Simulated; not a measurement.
# 1T-NiO₂ trilayer: X-ray emission and the states behind it

1T-NiO₂ trilayer, with a = 2.799 Å in the plane. A PBEsol+U calculation by the program (a plane-wave cutoff of 420 eV and 12 × 12 × 1 k-points). An effective U acts on Ni d (6.2 eV). Each emission line was made from the density of states around the emitting atom, broadened by 0.8 eV (Gaussian, full width), by the core hole's lifetime and by 0.03 eV more for each eV of depth, for the lifetime of the hole that is left in the band, without transition matrix elements; energies count from the valence-band top, not from the core level.

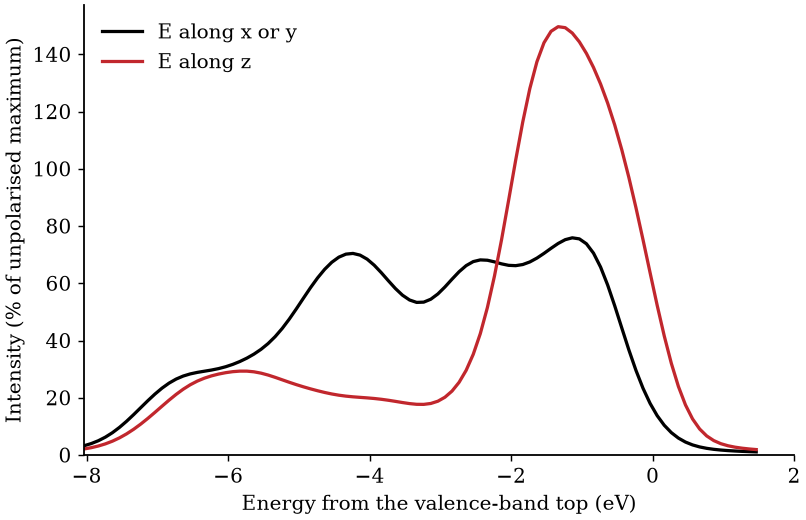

Peaks of over 60 % of a curve's maximum lie at −4.2, −2.4 and −1.1 eV with E along x or y; −1.3 eV with E along z. The O K line shows p states of O, and light polarised along an axis picks the p orbitals that point along it. The difference between the curves is the anisotropy of these orbitals in the crystal.

Cost of the run (SCF, states at listed k-points, fields at the nuclei and DOS, PBEsol+U, spin-polarised, NiO2, 9 atoms, k-mesh 12×12×1, cutoff 420 eV): 20 s of wall time on 8 threads of Arm Neoverse V1, shared host.
